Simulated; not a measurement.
# What a change does: single-point calculation on Ni₃Ge

System: Ni₃Ge (Pm-3m, 4 atoms in the cell).
Method of run A: DFT PBE, scalar-relativistic, plane waves, PAW, spin-polarised.

The structure derives from a Materials Project entry. Text and figures count atoms from 1; the logs count them from 0 in places.

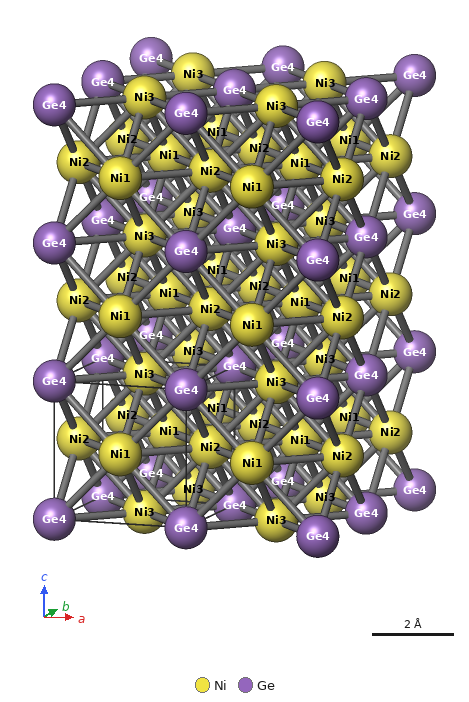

Fig. 1: The input geometry (ball-and-stick view of the cell of the calculation, repeated 2 × 2 × 3, seen slightly off an axis; atoms are numbered from 1 in the order of the input). Near neighbours in the crystal (not all of them lie inside the picture): Ni has 4 Ge at 2.45 Å and 8 Ni at 2.45 Å; Ge has 12 Ni at 2.45 Å.

## Input file, run A
```yaml
crystal:
  lattice:
    - [3.4670652073, 0.0, 0.0]
    - [0.0, 3.4670652073, 0.0]
    - [0.0, 0.0, 3.4670652073]
  atoms:
    - { symbol: Ni, position: [0.5, 0.0, 0.5], spin: 0.6 }
    - { symbol: Ni, position: [0.0, 0.5, 0.5], spin: 0.6 }
    - { symbol: Ni, position: [0.5, 0.5, 0.0], spin: 0.6 }
    - { symbol: Ge, position: [0.0, 0.0, 0.0] }
basis:
  ecutwfc: 520.0
kpoints:
  mp_grid: { grid: [12, 12, 12] }
hamiltonian:
  xc: pbe
scf:
  occupations: { method: gaussian, width: 0.15 }
  lower_state_search: "off"
output:
  forces: true
  stress: true
  eigenvalues: true
  populations: true
magnetization:
  spin_polarized: true
  initial_magnetization: 1.8
  spin_locking: { lock_magnetization: hard }
```

Command:
```bash
dft run input.yaml --threads 4 --pin off --max-ram 8192MiB --backend cpu --events-out ev --progress --plain --runs-dir out
```

Hardware: 4 threads of Intel Xeon (Sapphire Rapids), 64 GiB of memory available, shared host.

## Output, shortened to warnings, some set-up lines, iterations and results (run A)
```
Warning: output.stress: scf.convergence.dr2_threshold = 1e-7 eV (the SCF's general default) is looser than the 4e-10 eV advised for a printed stress (1e-10 eV for each atom of the cell: 4). What an SCF threshold leaves in a stress goes as its square root, and in the free energy as the threshold itself, and one threshold admits the most on a small cell: of the crystals measured, under no hybrid …
Basis set: ecut = 520 eV, 1141 PW (Γ), exchange–correlation on 54×54×54 points (8 copies of the dense FFT grid, shifted against one another)
Symmetry: 48 space group operations
k-points: 84 of 1728
Initial density: superposition of atomic densities (chi_scale 0.1, normalization cell)
[...]
SCF iter   1: F=—  HF=-21815.083498 eV  |F-HF|=—  |Δ(HF+E_count)|=         —  Δρ=4.45e-2 (↑4.45e-2 ↓4.15e-2)  dr2=2.76e0  dr2_m=3.40e-2  M=1.800 μB ∫|m|=1.800 μB  β_m=0.30  …
SCF iter   2: F=—  HF=-21814.794005 eV  |F-HF|=—  |Δ(HF+E_count)|=   2.89e-1  Δρ=2.16e-2 (↑1.84e-2 ↓2.16e-2)  dr2=6.81e-1  dr2_m=3.77e-2  M=1.800 μB ∫|m|=1.802 μB  β_m=0.39  …
SCF iter   3: F=—  HF=-21814.675119 eV  |F-HF|=—  |Δ(HF+E_count)|=   1.19e-1  Δρ=1.63e-2 (↑1.63e-2 ↓1.39e-2)  dr2=4.12e-1  dr2_m=1.51e-2  M=1.800 μB ∫|m|=1.812 μB  β_m=0.47  …
SCF iter   4: F=—  HF=-21814.579650 eV  |F-HF|=—  |Δ(HF+E_count)|=   9.55e-2  Δρ=6.81e-3 (↑2.80e-3 ↓6.81e-3)  dr2=2.08e-2  dr2_m=2.58e-3  M=1.800 μB ∫|m|=1.854 μB  β_m=0.64  …
SCF iter   5: F=—  HF=-21814.582261 eV  |F-HF|=—  |Δ(HF+E_count)|=   2.61e-3  Δρ=4.47e-3 (↑1.86e-3 ↓4.47e-3)  dr2=9.25e-3  dr2_m=7.72e-4  M=1.800 μB ∫|m|=1.865 μB  β_m=0.80  …
SCF iter   6: F=—  HF=-21814.580268 eV  |F-HF|=—  |Δ(HF+E_count)|=   1.99e-3  Δρ=4.19e-4 (↑4.19e-4 ↓3.27e-4)  dr2=1.26e-4  dr2_m=1.19e-5  M=1.800 μB ∫|m|=1.872 μB  β_m=0.80  …
SCF iter   7: F=—  HF=-21814.580613 eV  |F-HF|=—  |Δ(HF+E_count)|=   3.45e-4  Δρ=3.44e-4 (↑3.44e-4 ↓2.68e-4)  dr2=8.26e-5  dr2_m=1.27e-6  M=1.800 μB ∫|m|=1.873 μB  β_m=0.90  …
SCF iter   8: F=—  HF=-21814.580610 eV  |F-HF|=—  |Δ(HF+E_count)|=   2.48e-6  Δρ=3.19e-5 (↑3.08e-5 ↓3.19e-5)  dr2=2.10e-6  dr2_m=1.85e-8  M=1.800 μB ∫|m|=1.873 μB  β_m=0.95  …
SCF iter   9: F=—  HF=-21814.580610 eV  |F-HF|=—  |Δ(HF+E_count)|=   4.80e-7  Δρ=1.61e-5 (↑1.61e-5 ↓1.07e-5)  dr2=2.57e-7  dr2_m=6.15e-9  M=1.800 μB ∫|m|=1.873 μB  β_m=0.98  …
SCF iter  10: F=-21814.580610 eV  HF=-21814.580610 eV  |F-HF|=1.10e-8  |Δ(HF+E_count)|=   6.48e-8  Δρ=4.24e-6 (↑2.58e-6 ↓4.24e-6)  dr2=1.34e-8  dr2_m=4.21e-10  M=1.800 μB …
SCF 1 converged in 10 iterations: F = -21814.580610 eV  dr2 = 1.34e-8
SCF converged after 10 iterations
Stability checked in part: among states of this total moment the steps that led to this state did not find it unstable. No probe was made; neither looks for a lower state of another moment (fixed_total_moment; see scf.lower_state_search)
Magnetization: 1.8000 μB (34.9000 up, 33.1000 down)
Absolute magnetization: 1.8741 μB (∫|ρ↑−ρ↓|, with the PAW one-centre terms)
Spin contamination: 0.0142 ħ² per cell (⟨S²⟩ above its minimum at these occupations)
Per-site moments (μB) at R_I (Å): [(0.5932574915273519, 1.0112789440453316), (0.5932574915273517, 1.0112789440453316), (0.5932574915273521, 1.0112789440453316), (0.03652761983725185, 1.0112789440453316)]
Free energy (F): -21814.580610 eV
Harris-Foulkes:  -21814.580610 eV  (|F-HF|=1.10e-8)
Internal energy: -21814.557209 eV  (E = F + TS)
E sigma→0 (E₀):  -21814.568909 eV
Entropy (-TS):   -0.023401 eV (-5.850 meV/atom)
Fermi energy:    20.200407 (↑ 20.669981, ↓ 19.730833) eV
--- Per-component energies (eV) ---
  E_band       = -759.329195
  E_kinetic    = 971.312129
  E_local      = -11846.385449  (includes V_loc(G=0)·N_el)
  E_nonlocal   = 2331.934599
  E_hartree    = 5041.321589
  E_xc         = -335.541001
  E_vxc        = -400.389311  (∫ρ·V_xc dr)
  E_paw        = -6914.646902  (= ΣΔE_a)
  E_vpaw       = -1898.433284  (= ΣTr[D̂ρ^β])
  E_aug_tail   = 0.000754  (compensation charges beyond the density's cutoff)
  E_ewald      = -11062.552928
  E_smearing   = -0.023401  (= −TS)
  E_closure    = 0.000000  (closes the sum)
  Σ components = -21814.580610   (vs F -21814.580610, Δ=0.00e0)
--- Forces (eV/Å), atoms counted from 1 ---
  atom   1  Ni     0.00000000    -0.00000000    -0.00000000
  atom   2  Ni     0.00000000     0.00000000    -0.00000000
  atom   3  Ni    -0.00000000    -0.00000000    -0.00000000
  atom   4  Ge    -0.00000000    -0.00000000     0.00000000
  max |Σ_I F_I| component: 6.28e-29 eV/Å
--- Stress (GPa, compression-positive) ---
       26.351952       0.000000       0.000000
        0.000000      26.351952       0.000000
        0.000000       0.000000      26.351952
  P = ⅓ Tr σ = 26.3520 GPa (263.520 kbar)
--- Löwdin populations: 4 sites ---
  site symbol       q [e]    m [muB]
     0     Ni     17.5856     0.5636
     1     Ni     17.5856     0.5636
     2     Ni     17.5856     0.5636
     3     Ge     14.6289     0.1450
  spilling = 0.009033 (of n_electrons = 68.000000)
```

For run B the input was changed thus:
```diff
-    - [3.4670652073, 0.0, 0.0]
-    - [0.0, 3.4670652073, 0.0]
-    - [0.0, 0.0, 3.4670652073]
+    - [3.3487111698, 0.0, 0.0]
+    - [0.0, 3.3487111698, 0.0]
+    - [0.0, 0.0, 3.3487111698]
```

Predict how the results change.

The total moment is fixed by the input in run A and run B, so the state need not be the lowest. With the same functional and potentials, run B lies 285.6 meV per atom higher. The pressure goes from 26.35 to 65.93 GPa. The volume per atom goes from 10.42 to 9.39 Å³. The number of SCF iterations is the same. The plane waves at Γ go from 1141 to 1021.

## Output, shortened to warnings, some set-up lines, iterations and results (run B)
```
Warning: output.stress: scf.convergence.dr2_threshold = 1e-7 eV (the SCF's general default) is looser than the 4e-10 eV advised for a printed stress (1e-10 eV for each atom of the cell: 4). What an SCF threshold leaves in a stress goes as its square root, and in the free energy as the threshold itself, and one threshold admits the most on a small cell: of the crystals measured, under no hybrid …
Basis set: ecut = 520 eV, 1021 PW (Γ), exchange–correlation on 50×50×50 points (8 copies of the dense FFT grid, shifted against one another)
Symmetry: 48 space group operations
k-points: 84 of 1728
Initial density: superposition of atomic densities (chi_scale 0.1, normalization cell)
[...]
SCF iter   1: F=—  HF=-21813.848822 eV  |F-HF|=—  |Δ(HF+E_count)|=         —  Δρ=3.81e-2 (↑3.81e-2 ↓3.55e-2)  dr2=1.87e0  dr2_m=4.06e-2  M=1.800 μB ∫|m|=1.800 μB  β_m=0.30  …
SCF iter   2: F=—  HF=-21813.632972 eV  |F-HF|=—  |Δ(HF+E_count)|=   2.16e-1  Δρ=2.29e-2 (↑1.97e-2 ↓2.29e-2)  dr2=6.59e-1  dr2_m=3.48e-2  M=1.800 μB ∫|m|=1.801 μB  β_m=0.45  …
SCF iter   3: F=—  HF=-21813.517372 eV  |F-HF|=—  |Δ(HF+E_count)|=   1.16e-1  Δρ=1.67e-2 (↑1.67e-2 ↓1.35e-2)  dr2=3.56e-1  dr2_m=9.24e-3  M=1.800 μB ∫|m|=1.808 μB  β_m=0.48  …
SCF iter   4: F=—  HF=-21813.437149 eV  |F-HF|=—  |Δ(HF+E_count)|=   8.02e-2  Δρ=5.52e-3 (↑2.67e-3 ↓5.52e-3)  dr2=1.39e-2  dr2_m=1.44e-3  M=1.800 μB ∫|m|=1.838 μB  β_m=0.62  …
SCF iter   5: F=—  HF=-21813.438697 eV  |F-HF|=—  |Δ(HF+E_count)|=   1.55e-3  Δρ=3.47e-3 (↑1.50e-3 ↓3.47e-3)  dr2=5.03e-3  dr2_m=4.30e-4  M=1.800 μB ∫|m|=1.844 μB  β_m=0.81  …
SCF iter   6: F=—  HF=-21813.438107 eV  |F-HF|=—  |Δ(HF+E_count)|=   5.91e-4  Δρ=9.03e-4 (↑5.51e-4 ↓9.03e-4)  dr2=5.25e-4  dr2_m=1.45e-5  M=1.800 μB ∫|m|=1.848 μB  β_m=0.79  …
SCF iter   7: F=—  HF=-21813.438134 eV  |F-HF|=—  |Δ(HF+E_count)|=   2.71e-5  Δρ=2.52e-4 (↑2.52e-4 ↓2.40e-4)  dr2=4.77e-5  dr2_m=4.25e-7  M=1.800 μB ∫|m|=1.848 μB  β_m=0.89  …
SCF iter   8: F=—  HF=-21813.438145 eV  |F-HF|=—  |Δ(HF+E_count)|=   1.15e-5  Δρ=6.63e-5 (↑6.40e-5 ↓6.63e-5)  dr2=4.65e-6  dr2_m=3.08e-8  M=1.800 μB ∫|m|=1.848 μB  β_m=0.95  …
SCF iter   9: F=—  HF=-21813.438144 eV  |F-HF|=—  |Δ(HF+E_count)|=   1.24e-6  Δρ=1.86e-5 (↑1.86e-5 ↓1.62e-5)  dr2=3.18e-7  dr2_m=1.50e-9  M=1.800 μB ∫|m|=1.848 μB  β_m=0.97  …
SCF iter  10: F=-21813.438144 eV  HF=-21813.438144 eV  |F-HF|=4.80e-9  |Δ(HF+E_count)|=   6.39e-8  Δρ=2.14e-6 (↑2.14e-6 ↓1.78e-6)  dr2=4.03e-9  dr2_m=1.43e-10  M=1.800 μB …
SCF 1 converged in 10 iterations: F = -21813.438144 eV  dr2 = 4.03e-9
SCF converged after 10 iterations
Stability checked in part: among states of this total moment the steps that led to this state did not find it unstable. No probe was made; neither looks for a lower state of another moment (fixed_total_moment; see scf.lower_state_search)
Magnetization: 1.8000 μB (34.9000 up, 33.1000 down)
Absolute magnetization: 1.8493 μB (∫|ρ↑−ρ↓|, with the PAW one-centre terms)
Spin contamination: 0.0107 ħ² per cell (⟨S²⟩ above its minimum at these occupations)
Per-site moments (μB) at R_I (Å): [(0.5845080398682512, 0.9767572552652956), (0.584508039868251, 0.9767572552652956), (0.5845080398682515, 0.9767572552652956), (0.04120809485514709, 0.9767572552652956)]
Free energy (F): -21813.438144 eV
Harris-Foulkes:  -21813.438144 eV  (|F-HF|=4.80e-9)
Internal energy: -21813.416942 eV  (E = F + TS)
E sigma→0 (E₀):  -21813.427543 eV
Entropy (-TS):   -0.021202 eV (-5.301 meV/atom)
Fermi energy:    22.904683 (↑ 23.467951, ↓ 22.341414) eV
--- Per-component energies (eV) ---
  E_band       = -597.755726
  E_kinetic    = 982.338186
  E_local      = -11231.098642  (includes V_loc(G=0)·N_el)
  E_nonlocal   = 2331.711102
  E_hartree    = 4810.410661
  E_xc         = -340.374333
  E_vxc        = -406.912044  (∫ρ·V_xc dr)
  E_paw        = -6912.866089  (= ΣΔE_a)
  E_vpaw       = -1894.620021  (= ΣTr[D̂ρ^β])
  E_aug_tail   = 0.000689  (compensation charges beyond the density's cutoff)
  E_ewald      = -11453.538516
  E_smearing   = -0.021202  (= −TS)
  E_closure    = -0.000000  (closes the sum)
  Σ components = -21813.438144   (vs F -21813.438144, Δ=0.00e0)
--- Forces (eV/Å), atoms counted from 1 ---
  atom   1  Ni     0.00000000    -0.00000000     0.00000000
  atom   2  Ni     0.00000000    -0.00000000     0.00000000
  atom   3  Ni     0.00000000    -0.00000000     0.00000000
  atom   4  Ge    -0.00000000     0.00000000    -0.00000000
  max |Σ_I F_I| component: 1.30e-28 eV/Å
--- Stress (GPa, compression-positive) ---
       65.927160      -0.000000       0.000000
        0.000000      65.927160       0.000000
        0.000000       0.000000      65.927160
  P = ⅓ Tr σ = 65.9272 GPa (659.272 kbar)
--- Löwdin populations: 4 sites ---
  site symbol       q [e]    m [muB]
     0     Ni     17.5954     0.5523
     1     Ni     17.5954     0.5523
     2     Ni     17.5954     0.5523
     3     Ge     14.6022     0.1695
  spilling = 0.008994 (of n_electrons = 68.000000)
```

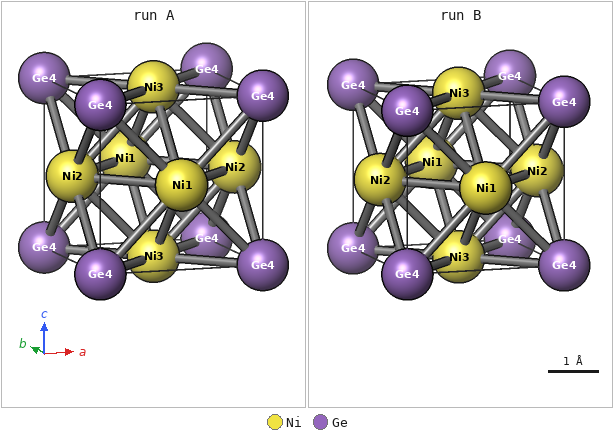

Fig. 2: The two input geometries at one scale (ball-and-stick view of the cell of the calculation, seen slightly off an axis). No atom moves by more than 0.005 Å relative to the cell. The volume changes by −9.9 %, with a = b = c 3.467 → 3.349 Å (−3.4 %). Among the contacts that change: Ni1–Ge4 2.452 → 2.368 Å, Ni1–Ni2 2.452 → 2.368 Å.

## The two runs side by side

| quantity | run A | run B |
| --- | --- | --- |
| outcome | converged | converged |
| free energy per atom (eV) | −5453.6452 | −5453.3595 |
| energy per atom, smearing taken to zero (eV) | −5453.6422 | −5453.3569 |
| gap on the mesh (eV) | 0.00 | 0.00 |
| net moment of the cell (μB) | 1.80 | 1.80 |
| absolute moment of the cell (μB) | 1.87 | 1.85 |
| pressure (GPa) | 26.35 | 65.93 |
| volume per atom (Å³) | 10.42 | 9.39 |
| largest force (eV/Å) | 0.000 | 0.000 |
| SCF iterations | 10 | 10 |
| irreducible k-points | 84 | 84 |
| plane waves at Γ | 1141 | 1021 |
| wall time (shared host) | 5.6 s | 6.9 s |

For both runs: Warnings: the SCF threshold is looser than advised for the printed stress. For run A: The cell is under a pressure of 26 GPa at this level, so it is not at its equilibrium volume. For run B: The cell is under a pressure of 66 GPa at this level, so it is not at its equilibrium volume.
